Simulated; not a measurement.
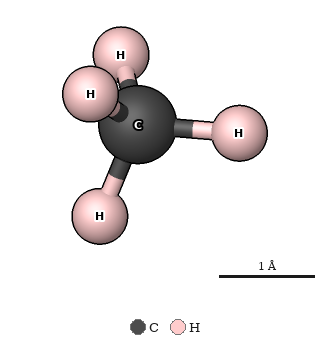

Fig. 1: The structure (ball-and-stick view, seen at a tilt).

## Single-point calculation, with input and output: CH4

CH4, computed with RKS wB97M-V/def2-TZVPP.

The geometry comes from this level: PBE0-D4/def2-TZVP.

Input file:
```yaml
crystal:
  periodic: [false, false, false]
  atoms:
    - {symbol: C, position_ang: [1.402431, 0.333606, -0.725755]}
    - {symbol: H, position_ang: [1.056388, -0.273410, 0.110479]}
    - {symbol: H, position_ang: [0.543939, 0.747781, -1.253885]}
    - {symbol: H, position_ang: [1.984276, -0.285802, -1.407868]}
    - {symbol: H, position_ang: [2.025228, 1.145829, -0.351714]}
basis:
  gaussian: {orbitals: def2-TZVPP}
hamiltonian: {xc: {name: wB97M-V}}
```

Run as:
```bash
dft run in.yaml --threads 2 --pin off --events-out ev --progress --plain --max-ram 4352MiB
```

Output:
```
Functional definition: wB97M-V
  name "wB97M-V"
  cite "Mardirossian & Head-Gordon, J. Chem. Phys. 144, 214110 (2016) doi:10.1063/1.4952647"
  cite "Becke, J. Chem. Phys. 107, 8554 (1997) doi:10.1063/1.475007"
  cite "Vydrov & Van Voorhis, J. Chem. Phys. 133, 244103 (2010) doi:10.1063/1.3521275"
  # Of w^i u^j: cxij and so on, Table III.
  parameter omega = 0.3/bohr
  parameter cx = 0.15
  parameter cx01 = 1.007
  parameter cx10 = 0.259
  parameter css00 = 0.443
  parameter css04 = -1.437
  parameter css10 = -4.535
  parameter css20 = -3.390
  parameter css43 = 4.278
  parameter cos00 = 1.000
  parameter cos10 = 1.358
  parameter cos20 = 2.924
  parameter cos21 = -8.812
  parameter cos60 = -1.390
  parameter cos61 = 9.142
  parameter b = 6.0
  parameter c = 0.01
  gx(w, u) = 1 - cx + cx01*u + cx10*w
  gss(w, u) = css00 + css04*u^4 + css10*w + css20*w^2 + css43*w^4*u^3
  gos(w, u) = cos00 + cos10*w + (cos20 + cos21*u)*w^2 + (cos60 + cos61*u)*w^6
  exchange = spin_sum(e_x_unif_sr(omega)*gx(b97_w, b97_u_x)) + cx*exact_x_sr(omega) + exact_x_lr(omega)
  correlation = spin_sum(e_c_pw_mod_same_spin*gss(b97_w, b97_u_same))
      + integral(e_c_pw_mod_opposite_spin*gos(b97_w_opposite, b97_u_opposite)) + vv10(b, c)
416 factors; their error is unknown
123 factors; integrals over basis functions are off by at most 1.3e-5 eV
mean field evaluation 1: about -1099.4749 eV, gradient 3.4e1 eV
mean field evaluation 2: about -1100.6516 eV, gradient 2.3e1 eV
mean field evaluation 4: about -1101.8680 eV, gradient 1.1e-1 eV
mean field evaluation 8: about -1101.8652 eV, gradient 3.1e-2 eV
mean field -1101.86515346 eV, -40.4927975188 hartree, gradient 1.9e-5 eV, S^2 0.000000; 0 other end points of the search recorded, 0 dependent functions left out
reference -1101.86518601 eV, -40.4927987148 hartree; 5, 5 occupied and 82, 82 virtual orbitals, 416 factors
Total energy: -1101.86518601 eV, -40.4927987148 hartree
```

Results in brief:

```csv
quantity,value
outcome,converged
total energy,−1101.8652 eV
SCF solution under orbital rotations,stable
hardware,"2 threads of AMD EPYC, 15 GiB of memory available, shared host"
peak memory,0.44 GiB
```

The wB97M-V/def2-TZVPP run behind this (5 atoms in its input) took 0.5 s on 2 threads of AMD EPYC 9R45. The machine was shared, so the time is rough. The program was a development build.
